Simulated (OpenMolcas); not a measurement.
# Mn³⁺ among point charges: CASSCF levels and susceptibility, part 2 of 2

Aim: the splitting of the states of Mn³⁺ in the field of 6 point charges, its lowest levels with spin-orbit coupling and its magnetic susceptibility.

OpenMolcas 26.06; ANO-RCC-VDZP, DKH2, active space 4 electrons in 5 orbitals (3d), orbitals: per spin and parity. Surroundings: 6 point charges of -2 e arranged as a trigonal prism (D3h), 1.58 Å from the ion, with a polar angle of 45.2° against the regular 49.1°. The active orbitals were held to one l. Earlier steps stand in the parts before.

## 6. RASSI: spin-orbit coupling between the states

File a.inp:

```
&RASSI
NrOfJobIphs=3 5 45 50
1 2 3 4 5
1 2 3 4 5 6 7 8 9 10 11 12 13 14 15 16 17 18 19 20 21 22 23 24 25 26 27
28 29 30 31 32 33 34 35 36 37 38 39 40 41 42 43 44 45
1 2 3 4 5 6 7 8 9 10 11 12 13 14 15 16 17 18 19 20 21 22 23 24 25 26 27
28 29 30 31 32 33 34 35 36 37 38 39 40 41 42 43 44 45 46 47 48 49 50
IphNames
JOB001
JOB002
JOB003
EJob
SpinOrbit
DIPRint=1.0
SOCoupling=1000.0
Subsets=2
Property=9
'ANGMOM' 1 'ANGMOM' 2 'ANGMOM' 3 'MLTPL  1' 1 'MLTPL  1' 2 'MLTPL  1' 3
'AMFI' 1 'AMFI' 2 'AMFI' 3
SOProperty=3
'ANGMOM' 1 'ANGMOM' 2 'ANGMOM' 3
```

The log of the run:

```text
SPIN-FREE ENERGIES:
  (Shifted by EMIN (a.u.) =      -1167.5154222401)

 SF State       Relative EMIN(au)   Rel lowest level(eV)    D:o, cm**(-1)      L_eff

     1             0.0000000000        0.0000000000              0.0000         2.0
     2             0.0000000006        0.0000000155              0.0001         2.0
     3             0.0124323103        0.3383003977           2728.5767         2.0
     6             0.0704358131        1.9166561156          15458.8741         3.9
     7             0.0704358131        1.9166561156          15458.8741         3.9
     4             0.0807699600        2.1978625784          17726.9572         2.0
     5             0.0807699600        2.1978625784          17726.9572         2.0
     8             0.0929299243        2.5287520649          20395.7609         4.4
     9             0.0929299243        2.5287520649          20395.7609         4.4
    10             0.0999043154        2.7185349141          21926.4628         3.2
    11             0.0999043154        2.7185349141          21926.4628         3.2
    12             0.1015691450        2.7638372343          22291.8506         5.0
    13             0.1015691450        2.7638372343          22291.8506         5.0
    14             0.1021753262        2.7803322653          22424.8920         4.1
    15             0.1161171960        3.1597098706          25484.7788         3.9
    16             0.1161171960        3.1597098706          25484.7788         3.9
    17             0.1228070108        3.3417490047          26953.0234         4.8
    18             0.1228070108        3.3417490047          26953.0234         4.8
    19             0.1266734432        3.4469599911          27801.6073         2.8
    20             0.1266734432        3.4469599911          27801.6073         2.8
    51             0.1373483572        3.7374391989          30144.4801         3.6
    21             0.1398932635        3.8066896271          30703.0224         2.2
    23             0.1401302909        3.8131394692          30755.0439         3.0
    22             0.1401302909        3.8131394692          30755.0439         3.0
    52             0.1449964138        3.9455534213          31823.0345         5.5
    53             0.1449964138        3.9455534213          31823.0345         5.5
    24             0.1454615952        3.9582116522          31925.1300         3.8
    25             0.1454615952        3.9582116522          31925.1300         3.8
    54             0.1471078305        4.0030079956          32286.4369         3.9
    55             0.1471078305        4.0030079956          32286.4369         3.9
    56             0.1551988447        4.2231757078          34062.2092         6.0
    57             0.1551988447        4.2231757078          34062.2092         6.0
    26             0.1552983049        4.2258821591          34084.0382         3.6
    58             0.1578903450        4.2964151619          34652.9253         4.0
    59             0.1578903450        4.2964151619          34652.9253         4.0
    60             0.1681504247        4.5756061534          36904.7525         5.6
    61             0.1681504247        4.5756061534          36904.7525         5.6
    62             0.1701988483        4.6313466000          37354.3295         6.0
    63             0.1701988483        4.6313466000          37354.3295         6.0
    64             0.1705503101        4.6409103635          37431.4664         3.5
Eigenvalues of complex Hamiltonian:
   -----------------------------------
  (Shifted by EMIN (a.u.) =      -1167.5154222401)

 SO State       Relative EMIN(au)   Rel lowest level(eV)    D:o, cm**(-1)     J-value

     1            -0.0011018936        0.0000000003              0.0000         2.0
     2            -0.0011018936        0.0000000000              0.0000         2.0
     3            -0.0008488125        0.0068866874             55.5449         2.3
     4            -0.0005280618        0.0156147598            125.9415         2.7
     5            -0.0002191949        0.0240194563            193.7300         2.7
     6            -0.0002191943        0.0240194713            193.7301         2.7
     7             0.0002660006        0.0372222980            300.2181         2.5
     8             0.0002660006        0.0372222980            300.2181         2.5
     9             0.0008301995        0.0525749306            424.0454         2.2
    10             0.0008301995        0.0525749306            424.0454         2.2
    11             0.0124523402        0.3688294926           2974.8105         2.5
    12             0.0124523402        0.3688294926           2974.8105         2.5
    13             0.0125735840        0.3721287047           3001.4204         3.1
    14             0.0125735840        0.3721287046           3001.4204         3.1
    15             0.0126132805        0.3732089000           3010.1328         3.3
    16             0.0688072091        1.9023235946          15343.2745         3.4
    17             0.0688072091        1.9023235946          15343.2745         3.4
    18             0.0701676088        1.9393419582          15641.8478         3.5
    19             0.0701676088        1.9393419581          15641.8478         3.5
    20             0.0717822507        1.9832786008          15996.2207         3.4
    21             0.0717822507        1.9832786008          15996.2207         3.4
    22             0.0790114681        2.1799956294          17582.8505         1.6
    23             0.0790125160        2.1800241437          17583.0805         1.6
    24             0.0798787049        2.2035943451          17773.1870         2.2
    25             0.0798787049        2.2035943451          17773.1870         2.2
    26             0.0806986119        2.2259051509          17953.1358         2.4
    27             0.0806986119        2.2259051509          17953.1358         2.4
    28             0.0814740460        2.2470057883          18123.3239         2.2
    29             0.0814740460        2.2470057883          18123.3239         2.2
    30             0.0822035063        2.2668554139          18283.4219         1.6
    31             0.0822035063        2.2668554139          18283.4219         1.6
    32             0.0921507841        2.5375346330          20466.5971         3.4
    33             0.0921507841        2.5375346330          20466.5971         3.4
    34             0.0929243411        2.5585841901          20636.3732         3.7
    35             0.0929243411        2.5585841901          20636.3732         3.7
    36             0.0936953984        2.5795657273          20805.6007         3.6
    37             0.0936953984        2.5795657279          20805.6007         3.6
    38             0.0980738099        2.6987083741          21766.5510         3.4
    39             0.0980738099        2.6987083736          21766.5510         3.4
    40             0.0998566449        2.7472217856          22157.8380         3.5
    41             0.0998566449        2.7472217855          22157.8380         3.5
Weights of the five most important spin-orbit-free states for each spin-orbit state.

 SO State  Total energy (au)           Spin-free states, spin, and weights
 -------------------------------------------------------------------------------------------------------
    1        -0.001102       2 2.0  0.5058    1 2.0  0.4846    3 2.0  0.0091   14 1.0  0.0003   27 1.0  0.0002
    2        -0.001102       1 2.0  0.5058    2 2.0  0.4846    3 2.0  0.0091   14 1.0  0.0003   27 1.0  0.0002
    3        -0.000849       1 2.0  0.4894    2 2.0  0.4894    3 2.0  0.0203   14 1.0  0.0002   27 1.0  0.0002
    4        -0.000528       1 2.0  0.4997    2 2.0  0.4997   16 1.0  0.0001   15 1.0  0.0001    4 2.0  0.0001
    5        -0.000219       1 2.0  0.9790    2 2.0  0.0119    3 2.0  0.0083   16 1.0  0.0002   19 1.0  0.0001
    6        -0.000219       2 2.0  0.9790    1 2.0  0.0119    3 2.0  0.0083   15 1.0  0.0002   20 1.0  0.0001
    7         0.000266       2 2.0  0.4956    1 2.0  0.4956    3 2.0  0.0080    7 1.0  0.0001    6 1.0  0.0001
    8         0.000266       2 2.0  0.4956    1 2.0  0.4956    3 2.0  0.0080    6 1.0  0.0001    7 1.0  0.0001
    9         0.000830       2 2.0  0.4995    1 2.0  0.4995    6 1.0  0.0003    7 1.0  0.0003   24 1.0  0.0001
   10         0.000830       2 2.0  0.4995    1 2.0  0.4995    6 1.0  0.0003    7 1.0  0.0003   24 1.0  0.0001
   11         0.012452       3 2.0  0.9913    2 2.0  0.0040    1 2.0  0.0040   11 1.0  0.0002   10 1.0  0.0002
   12         0.012452       3 2.0  0.9913    2 2.0  0.0040    1 2.0  0.0040   11 1.0  0.0002   10 1.0  0.0002
```

These steps took 21 s in all on 1 thread of Intel Xeon 6975P-C (Granite Rapids), shared host.

Spin-free states, with their symmetry labels:

| state | degeneracy | E (cm-1) | free-ion L (%) |
| --- | --- | --- | --- |
| 5E | 2 | 0 | D (100) |
| 5A1 | 1 | 2729 | D (100) |
| 3E | 2 | 15459 | G (42) |
| 5E | 2 | 17727 | D (100) |
| triplet | 2 | 20396 | G (46) |
| 3E | 2 | 21926 | F (36) |
| 3E | 2 | 22292 | H (100) |
| 3A2 | 1 | 22425 | H (54) |
| 3E | 2 | 25485 | H (45) |
| 3E | 2 | 26953 | H (75) |
| 3E | 2 | 27802 | P (56) |
| 1A1 | 1 | 30144 | G (80) |
| 3A2 | 1 | 30703 | P (55) |
| triplet | 2 | 30755 | F (98) |
| 1E | 2 | 31823 | I (72) |
| 3E | 2 | 31925 | F (50) |
| 1E | 2 | 32286 | D (35) |
| 1E | 2 | 34062 | I (100) |
| 3A1 | 1 | 34084 | G (78) |
| 1E | 2 | 34653 | G (83) |
| singlet | 2 | 36905 | I (76) |
| singlet | 2 | 37354 | I (100) |
| singlet | 2 | 37431 | F (64) |
| 3A2 | 1 | 38679 | H (40) |

With spin-orbit coupling:

| E (cm-1) | Degeneracy | Label | 2S+1 | g |
| --- | --- | --- | --- | --- |
| 0.0 | 2 | E | 5 | 0.00 0.00 5.91 |
| 55.5 | 1 | A1 | 5 |  |
| 125.9 | 1 | A2 | 5 |  |
| 193.7 | 2 | E | 5 | 0.00 0.00 2.11 |
| 300.2 | 2 | E | 5 | 0.00 0.00 6.02 |
| 424.0 | 2 |  | 5 | 0.00 0.00 10.01 |
| 2975 | 2 | E | 5 | 0.00 0.00 7.99 |
| 3001 | 2 | E | 5 | 0.00 0.00 4.00 |
| 3010 | 1 | A1 | 5 |  |
| 15343 | 2 |  | 3 | 0.00 0.00 7.99 |
| 15642 | 2 | E | 3 | 0.00 0.00 4.00 |
| 15996 | 2 | E | 3 |  |
| 17583 | 1 | A1 | 5 |  |
| 17583 | 1 | A2 | 5 |  |
| 17773 | 2 | E | 5 |  |
| 17953 | 2 | E | 5 | 0.00 0.00 4.00 |
| 18123 | 2 |  | 5 | 0.00 0.00 8.00 |
| 18283 | 2 | E | 5 | 0.00 0.00 12.00 |
| 20467 | 2 | E | 3 | 0.00 0.00 10.00 |
| 20636 | 2 |  | 3 | 0.00 0.00 6.01 |
| 20806 | 2 | E | 3 | 0.00 0.00 2.01 |
| 21767 | 2 | E | 3 | 0.00 0.00 5.99 |
| 22158 | 2 | E | 3 | 0.00 0.00 2.08 |
| 22291 | 2 | E | 3 | 0.00 0.00 6.01 |

The table of states holds 24 of 58 computed; the rest, higher up, is left out. Labels of spin-orbit levels are those of the rotation subgroup (D3 for D3h). Principal g values are given for doublets only; a zero marks a field direction without first-order Zeeman splitting.

Powder χT (cm³ K/mol): 1.13 at 2 K, 1.18 at 5 K, 1.27 at 10 K, 1.44 at 20 K, 1.72 at 50 K, 1.97 at 100 K, 2.15 at 150 K, 2.29 at 200 K, 2.40 at 250 K, 2.49 at 300 K.

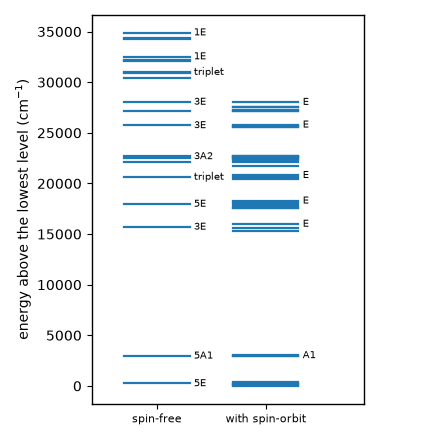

The states in the field without (left) and with (right) spin-orbit coupling.

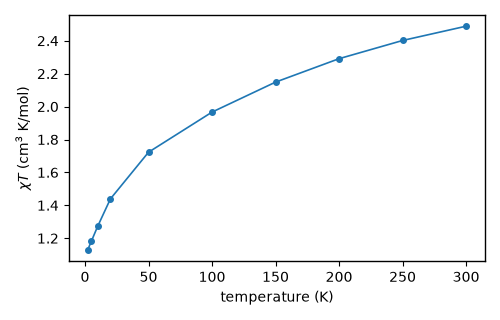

χT against temperature.

## 7. What came out

This closing draws on all 2 parts.

| quantity | value |
| --- | --- |
| method | CASSCF |
| spin-free ground state | 5E, 2-fold in its orbital part |
| first state of the same spin within the active space | 5A1 at 2730 cm⁻¹ |
| lowest level | 2-fold E, g = 0.00, 0.00, 5.91 |
| next level | 55.5 cm⁻¹ |
| χT at 300 K | 2.49 cm³ K/mol |
| effective moment at 300 K | 4.46 μB |

**Reading.** The spin-free ground state (5E) comes to 100 % from free-ion D terms and keeps the highest spin of the shell. χT at 300 K is 2.49, against 3.01 cm³ K/mol for the spin alone, so spin-orbit coupling lowers it. An active space of the d shell alone favours high spin; real ions in strong fields can be low spin. The field of point charges can differ much from that of real complexes. With metal d orbitals alone active, the gaps between spin states are rough; where two lie within a few thousand cm-1, their order is open. Point charges carry no covalency, so the field is a model and not that of real ligands.
